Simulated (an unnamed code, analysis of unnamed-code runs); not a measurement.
# Does V_Cd go to the (010) surface of CdP2?, part 2 of 2

Question: does neutral V_Cd prefer the (010) surface of CdP2 or the inside, and by how much? The same defect is put at one site in each of several layers from the top towards the middle of one slab. Model: a cell of 48 host atoms with 1 Cd taken out.

unnamed code; plane-wave PAW DFT, PBE; a slab with vacuum, neutral defects.

So far. Step 2 (The clean slab): On a dense mesh the slab's energy differs by 13 meV an atom, so the sampling is kept; the layers are compared at one sampling, where most of this error should cancel, which was not tested. Step 3 (Does the supercell reconstruct?): Atoms end at most 1.92 Å from the small cell's positions: the larger cell lets the slab distort, and the defects are built on the new structure.

## 4. The defect, layer by layer

Level of this step: plane-wave PAW DFT, PBE, periodic cell with vacuum; relaxation of a neutral defect in a slab; PAW set soft_1 (unnamed code).

Each layer's defect is relaxed from random displacements, at more than one total moment, because the electrons or holes left behind may pair or not. Layer 1 is shown in full.

The input, layer1_M0.relax/input.yaml:

```yaml
crystal:
  lattice:
    - [10.395022, 0.0, 0.0]
    - [0.0, 9.941283, 0.0]
    - [0.0, 0.0, 23.0]
  atoms:
    - { symbol: Cd, position: [0.12885943, 0.35039156, 0.40679691] }
    - { symbol: Cd, position: [0.4182048, 0.65203592, 0.36217778] }
    - { symbol: Cd, position: [0.13524138, 0.84705161, 0.47442705] }
    - { symbol: Cd, position: [0.40365222, 0.15393237, 0.30124649] }
    - { symbol: Cd, position: [0.16573536, 0.34745883, 0.63790356] }
    - { symbol: Cd, position: [0.3626466, 0.64108547, 0.60389132] }
    - { symbol: Cd, position: [0.15303039, 0.84748808, 0.69831776] }
    - { symbol: Cd, position: [0.38707236, 0.15171493, 0.52477695] }
    - { symbol: P, position: [0.30631404, 0.51079864, 0.44713273] }
    - { symbol: P, position: [0.0181578, 0.44706031, 0.30354268] }
    - { symbol: P, position: [0.3140777, 0.00443966, 0.43642903] }
    - { symbol: P, position: [0.07652602, 0.98803447, 0.32046877] }
    - { symbol: P, position: [0.2114061, 0.1198361, 0.37049087] }
    - { symbol: P, position: [0.47235577, 0.88851566, 0.39336655] }
    - { symbol: P, position: [0.21909663, 0.51210755, 0.30049464] }
    - { symbol: P, position: [0.45790556, 0.37900809, 0.48583124] }
    - { symbol: P, position: [0.11749415, 0.60877552, 0.73360306] }
    - { symbol: P, position: [0.0527732, 0.48757819, 0.55253735] }
    - { symbol: P, position: [0.32754294, 0.01885531, 0.67916] }
    - { symbol: P, position: [0.06435661, 0.99553369, 0.56276169] }
    - { symbol: P, position: [0.22163929, 0.11220888, 0.60643504] }
    - { symbol: P, position: [0.46336616, 0.87425735, 0.63387521] }
    - { symbol: P, position: [0.2048823, 0.62047982, 0.51547489] }
    - { symbol: P, position: [0.29166307, 0.51434344, 0.69987711] }
    - { symbol: Cd, position: [0.61193561, 0.35917835, 0.39597244] }
    - { symbol: Cd, position: [0.92497515, 0.64017134, 0.36482299] }
    - { symbol: Cd, position: [0.63558816, 0.85373636, 0.4765678] }
    - { symbol: Cd, position: [0.9266874, 0.19542599, 0.31237947] }
    - { symbol: Cd, position: [0.67712645, 0.36082966, 0.63387126] }
    - { symbol: Cd, position: [0.87804137, 0.65070571, 0.59247053] }
    - { symbol: Cd, position: [0.88409584, 0.14804374, 0.52292017] }
    - { symbol: P, position: [0.79650663, 0.50826168, 0.44442581] }
    - { symbol: P, position: [0.3670143, 0.39183819, 0.26491874] }
    - { symbol: P, position: [0.81186137, 0.00472539, 0.43235071] }
    - { symbol: P, position: [0.57806664, 0.98201516, 0.320531] }
    - { symbol: P, position: [0.7133672, 0.12647637, 0.36610184] }
    - { symbol: P, position: [0.97193898, 0.8841866, 0.39013321] }
    - { symbol: P, position: [0.54161343, 0.48462162, 0.29967355] }
    - { symbol: P, position: [0.95024735, 0.37829228, 0.48415852] }
    - { symbol: P, position: [0.76808121, 0.55422234, 0.69580234] }
    - { symbol: P, position: [0.5497477, 0.49460568, 0.55497676] }
    - { symbol: P, position: [0.8274633, 0.01349743, 0.67870546] }
    - { symbol: P, position: [0.56175961, 0.9957899, 0.56740774] }
    - { symbol: P, position: [0.72293681, 0.11611235, 0.60866906] }
    - { symbol: P, position: [0.96150003, 0.88076386, 0.62871718] }
    - { symbol: P, position: [0.70323512, 0.62308829, 0.5135396] }
    - { symbol: P, position: [0.96854436, 0.48803703, 0.69958844] }
basis:
  ecutwfc: 420
  xc_grid: 2
hamiltonian:
  xc: pbe
  pseudopotentials: { kind: paw, paw: { folder: soft_1 } }
kpoints:
  mp_grid: { grid: [1, 1, 1] }
scf:
  occupations: { method: fermi_dirac, width: 0.01 }
  max_iter: 100
output:
  forces: true
relax:
  f_tol: 0.03
  max_steps: 90
  random_displacement: { amplitude: 0.05, seed: 3148 }
```

Command:

```console
dft run input.yaml --threads 32 --pin off --max-ram 84787MiB --backend cuda --events-out ev --progress --plain --runs-dir out --max-vram 78GiB
```

Numbers of over 12 decimals in the logs are rounded to 6 here.

The program printed:

```text
[...]
Crystal: 47 atoms, lattice volume = 2376.817 Å³
Basis set: ecut = 420 eV, 46507 PW (Γ), exchange–correlation on 144×144×320 points (8 copies of the dense FFT grid, shifted against one another)
Bands: 277, of which v1, the nominal top of the filled ones, is band 230 counted from 1 (229 counted from 0)
[...]
k-points: 1
[...]
SCF 3 converged in 9 iterations: F = -147997.829724 eV  dr2 = 1.36e-5
[...]
relax step   7: F+E_penalty+E_count = -147997.94138711 eV  Δ(F+E_penalty+E_count) = -2.814e-3 eV  max|allowed force component| = 3.175e-2 eV/Å  Δτ_max = 0.0377 Å  (10 SCF iters, accepted)
[...]
relax step  10: F+E_penalty+E_count = -147997.95986545 eV  Δ(F+E_penalty+E_count) = -1.277e-2 eV  max|allowed force component| = 2.220e-1 eV/Å  Δτ_max = 0.1950 Å  (10 SCF iters, dr2 threshold 4.06e-6  [...]
[...]
relax step  19: F+E_penalty+E_count = -147998.09349356 eV  Δ(F+E_penalty+E_count) = +3.306e-2 eV  max|allowed force component| = 1.952e-1 eV/Å  Δτ_max = 0.1500 Å  (9 SCF iters, dr2 threshold 1.10e-6 e [...]
[...]
SCF converged after 9 iterations
[...]
--- Relaxed structure (20 steps of the walk, 18 accepted, 0 SCFs on fresh bases) ---
[...]
```

Run time: 11 s. Hardware: 1 × NVIDIA GB200 with 32 threads of Arm Neoverse V2, shared host; peak memory 1.4 GiB.

Relaxation path:

| step | energy less that of the first step (eV) | largest force component (eV/Å) |
| --- | --- | --- |
| 1 | 0.0000 | 1.1371 |
| 2 | -0.7413 | 0.7047 |
| 3 | -0.8853 | 0.3390 |
| 4 | -0.9763 | 0.0834 |
| 5 | -0.9883 | 0.0523 |
| 6 | -0.9942 | 0.0361 |
| 7 | -0.9970 | 0.0318 |
| 8 | -0.9993 | 0.0447 |
| 9 | -1.0027 | 0.0637 |
| 10 | -1.0155 | 0.2220 |
| 11 | -1.0433 | 0.3346 |
| 12 | -1.0820 | 0.3956 |
| 13 | -1.1057 | 0.3711 |
| 14 | -1.1485 | 0.2578 |
| 15 | -1.1624 | 0.0877 |
| 16 | -1.0727 | 0.3759 |
| 17 | -1.1784 | 0.0614 |
| 18 | -1.1822 | 0.0474 |
| 19 | -1.1491 | 0.1952 |
| 20 | -1.1858 | 0.0205 |

Relaxation steps 16, 19 were tried and not accepted.

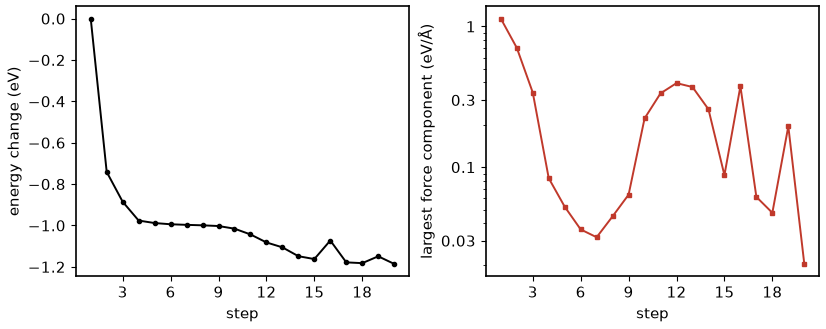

Energy and largest force along the relaxation.

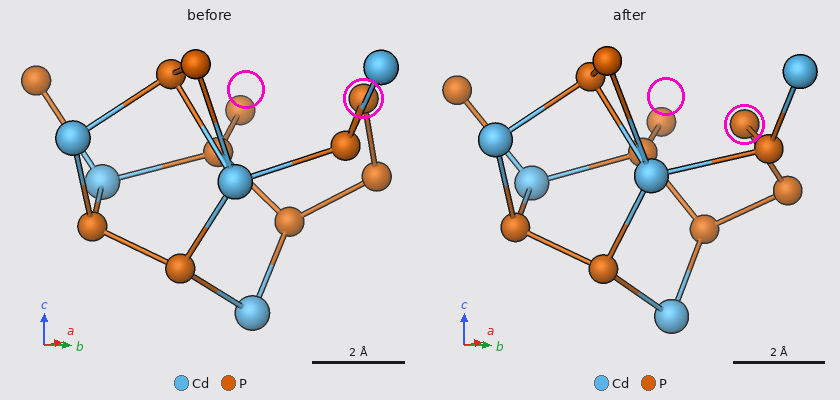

Before and after: the atoms that start within 5 Å of the centre. P42, which moves most, is ringed if it is among them. A ring with no atom in it marks the empty centre.

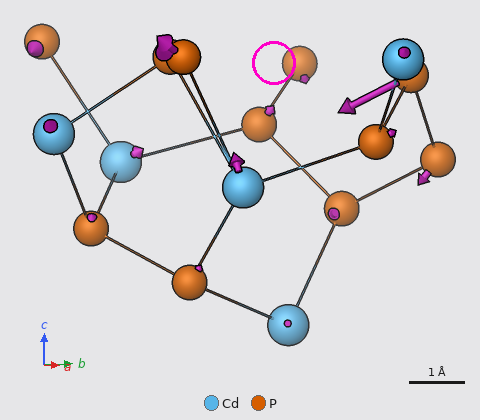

Displacements in the relaxation from the typed sites near the centre, exaggerated; the longest in the cell stands for 0.92 Å. A ring marks the centre wherever it is empty.

The atoms that moved most (Å, from the sites as typed, ahead of the random displacement):

| atom | dx | dy | dz | length |
| --- | --- | --- | --- | --- |
| P42 | -0.502 | -0.650 | -0.417 | 0.922 |
| P47 | 0.192 | -0.356 | 0.211 | 0.456 |
| P17 | 0.219 | -0.163 | -0.324 | 0.424 |
| P40 | 0.276 | -0.211 | 0.078 | 0.356 |
| P24 | 0.246 | -0.207 | -0.080 | 0.331 |
| Cd30 | -0.138 | -0.017 | 0.261 | 0.295 |
| P44 | -0.066 | -0.134 | -0.192 | 0.243 |
| Cd29 | 0.179 | -0.112 | 0.083 | 0.227 |

The atoms nearest to the centre after the run:

| atom | distance (Å) |
| --- | --- |
| P42 | 1.867 |
| P22 | 2.514 |
| P40 | 2.989 |
| Cd30 | 3.150 |
| P45 | 3.379 |
| P44 | 3.585 |
| P43 | 3.651 |
| Cd6 | 3.920 |

All relaxations:

| layer | depth (Å) | moment (μB) | outcome | structures computed | largest displacement from the input (Å) | time |
| --- | --- | --- | --- | --- | --- | --- |
| 1 | 1.07 | 0 | converged | 20 | 0.92 | 11 s |
| 1 | 1.07 | 2 | converged | 7 | 0.37 | 7.3 s |
| 2 | 2.29 | 0 | converged | 9 | 0.34 | 5.8 s |
| 2 | 2.29 | 2 | converged | 6 | 0.29 | 5.8 s |
| 3 | 2.98 | 0 | converged | 11 | 0.70 | 6.6 s |
| 3 | 2.98 | 2 | converged | 19 | 0.79 | 17 s |
| 4 | 4.80 | 0 | converged | 8 | 0.42 | 5.8 s |
| 4 | 4.80 | 2 | converged | 8 | 0.45 | 7.7 s |

The relaxation ends 25 meV an atom lower than the displaced start, with a largest force component of 0.021 eV/Å.

## 5. Energies and states

Single points on the relaxed structures give the energies, all at one sampling, and show where the defect's states lie.

The input, layer1_M0.point.pbe/input.yaml:

```yaml
crystal:
  lattice:
    - [10.395022, 0.0, 0.0]
    - [0.0, 9.941283, 0.0]
    - [0.0, 0.0, 23.0]
  atoms:
    - { symbol: Cd, position: [0.13068337, 0.35951331, 0.40848419] }
    - { symbol: Cd, position: [0.41615125, 0.65676499, 0.36389829] }
[... 19 atom lines left out ...]
    - { symbol: P, position: [0.47206819, 0.88015102, 0.63904408] }
[... 7 atom lines left out ...]
    - { symbol: Cd, position: [0.86472802, 0.64898884, 0.60380782] }
[... 9 atom lines left out ...]
    - { symbol: P, position: [0.79458406, 0.5330786, 0.69921493] }
[... 1 atom line left out ...]
    - { symbol: P, position: [0.77913324, -0.05187822, 0.66057234] }
[... 1 atom line left out ...]
    - { symbol: P, position: [0.71660145, 0.10270421, 0.60030699] }
    - { symbol: P, position: [0.96709594, 0.89012744, 0.63141512] }
[... 1 atom line left out ...]
    - { symbol: P, position: [0.98703057, 0.4523029, 0.70876291] }
basis:
  ecutwfc: 420
  xc_grid: 2
hamiltonian:
  xc: pbe
  pseudopotentials: { kind: paw, paw: { folder: soft_1 } }
kpoints:
  mp_grid: { grid: [1, 1, 1] }
scf:
  occupations: { method: fermi_dirac, width: 0.01 }
  max_iter: 100
output:
  forces: true
  eigenvalues: true
  eigenstates: { localisation: true }
  populations: true
checkpoint:
  write: "../layer1_M0.point.pbe.run"
  compress: false
  write_wavefunctions: false
  write_every: 100000
```

The program printed:

```text
[...]
Crystal: 47 atoms, lattice volume = 2376.817 Å³
Basis set: ecut = 420 eV, 46507 PW (Γ), exchange–correlation on 144×144×320 points (8 copies of the dense FFT grid, shifted against one another)
Bands: 277, of which v1, the nominal top of the filled ones, is band 230 counted from 1 (229 counted from 0)
[...]
k-points: 1
[...]
SCF iter   1: F=—  HF=-148008.024434 eV  |F-HF|=—  |Δ(HF+E_count)|=         —  Δρ=2.69e-2  dr2=3.45e1  ethr=3.10e-3  ⟨swp⟩=8.0  Hψ=1304  notcnv=0  defer=25
[...]
SCF iter  12: F=—  HF=-147998.130181 eV  |F-HF|=—  |Δ(HF+E_count)|=   9.87e-7  Δρ=2.62e-6  dr2=4.66e-7  ethr=6.48e-10  ⟨swp⟩=2.0  Hψ=311  notcnv=0  defer=37
SCF iter  13: F=-147998.130182 eV  HF=-147998.130182 eV  |F-HF|=2.63e-8  |Δ(HF+E_count)|=   2.30e-7  Δρ=1.13e-6  dr2=7.87e-8  ethr=2.17e-11  ⟨swp⟩=19.0  Hψ=1860  notcnv=0
SCF 1 converged in 13 iterations: F = -147998.130182 eV  dr2 = 7.87e-8
[...]
SCF converged after 13 iterations
Free energy (F): -147998.130182 eV
[...]
Fermi energy:    0.843579 eV
[...]
--- Forces (eV/Å), atoms counted from 1 ---
[...]
--- Band table (eV) ---
[...]
--- Löwdin populations: 47 sites ---
[...]
spilling = 0.010731 (of n_electrons = 460.000000)
[...]
```

Elapsed: 1.7 s, on 1 × NVIDIA GB200 with 32 threads; peak memory 1.4 GiB; 7.3 s of CPU time.

States next to the filling edge at the first k-point, on the run's own zero (eigenstates.tsv). The participation number counts the atoms that a state is spread over, of 47; bands count from 0.

| spin | band | energy (eV) | occupation | participation | largest share on | share |
| --- | --- | --- | --- | --- | --- | --- |
| both | 224 | 0.191 | 2.00 | 27.9 | P38 | 0.07 |
| both | 225 | 0.318 | 2.00 | 27.4 | P12 | 0.07 |
| both | 226 | 0.373 | 2.00 | 30.0 | P11 | 0.07 |
| both | 227 | 0.482 | 2.00 | 7.6 | P22 | 0.32 |
| both | 228 | 0.510 | 2.00 | 9.9 | P38 | 0.24 |
| both | 229 | 0.644 | 2.00 | 9.8 | P24 | 0.23 |
| both | 230 | 1.043 | 0.00 | 7.7 | P42 | 0.31 |
| both | 231 | 1.475 | 0.00 | 8.5 | P15 | 0.25 |
| both | 232 | 1.683 | 0.00 | 7.8 | P17 | 0.23 |
| both | 233 | 2.135 | 0.00 | 23.6 | Cd26 | 0.07 |
| both | 234 | 2.365 | 0.00 | 33.2 | P18 | 0.06 |

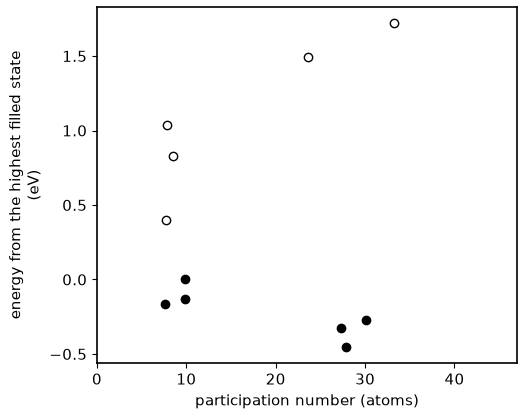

States next to the filling edge at the first k-point: energy against spread. Filled marks are occupied, open marks empty.

Under PBE, periodic cell with vacuum at the zone centre alone, the highest filled state is spread over 10 of 47 atoms, and the lowest empty one, 0.40 eV above it, is spread over 8 of 47 atoms.

Against the clean slab and Cd (hcp):

| layer | depth (Å) | total moment (μB) | formation energy (eV) | against the deepest layer (eV) |
| --- | --- | --- | --- | --- |
| 1 | 1.07 | 0 | 1.48 | -0.84 |
| 1 | 1.07 | 2 | 1.51 | -0.81 |
| 2 | 2.29 | 0 | 1.70 | -0.63 |
| 2 | 2.29 | 2 | 1.73 | -0.59 |
| 3 | 2.98 | 0 | 1.83 | -0.49 |
| 3 | 2.98 | 2 | 1.93 | -0.40 |
| 4 | 4.80 | 0 | 2.32 | 0.00 |
| 4 | 4.80 | 2 | 2.35 | 0.03 |

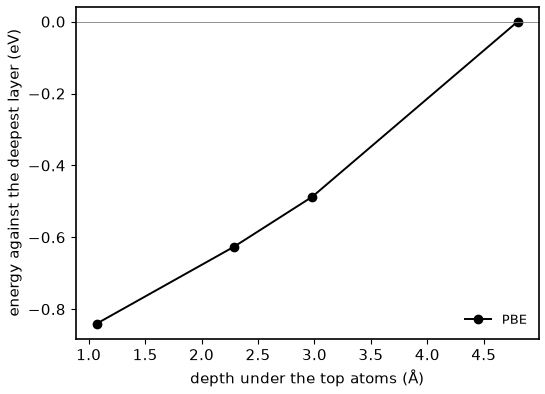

Lowest energy of the defect in each layer, against the deepest one.

## 6. Summary of results

| Property | Result |
| --- | --- |
| highest less deepest of the layers obtained (PBE) | -0.84 eV |
| layer of the lowest energy (PBE) | 1 |

What this shows: Under PBE V_Cd is 0.84 eV lower in layer 1 than in layer 4, 4.8 Å down, so it segregates to the surface. At 600 K the Boltzmann factor between the best layer and the deepest is about 10^7 a site, entropy of vibration left out. The two deepest layers differ by 0.49 eV, so it has not levelled off: the slab is too thin, or the sites are unlike. The clean slab's gap at this sampling is 0.90 eV. Limits: neutral states alone; one site a layer, which need not be the same crystallographic site in every layer, at most four layers; one defect on one side of the slab, 9.9 Å from its images and with no dipole correction; the deepest layer of so thin a slab is not yet bulk, and the thickness was not varied; the in-plane lattice is the database's, not relaxed here; no adsorbates, no temperature.

[Logs are printed without paths, hosts, clocks, repeated set-up lines and the standing remarks that a program may print on its own settings, such as how far it seeks lower states.]

[Hosts, paths, dates, database ids (printed as entryN), source tags and the programs' standing remarks are cut or masked in the printed files.]

[Maps of the electrostatic potential energy from the unnamed code leave out the sawtooth potential of an applied field or a dipole correction, so their vacuum need not be flat.]
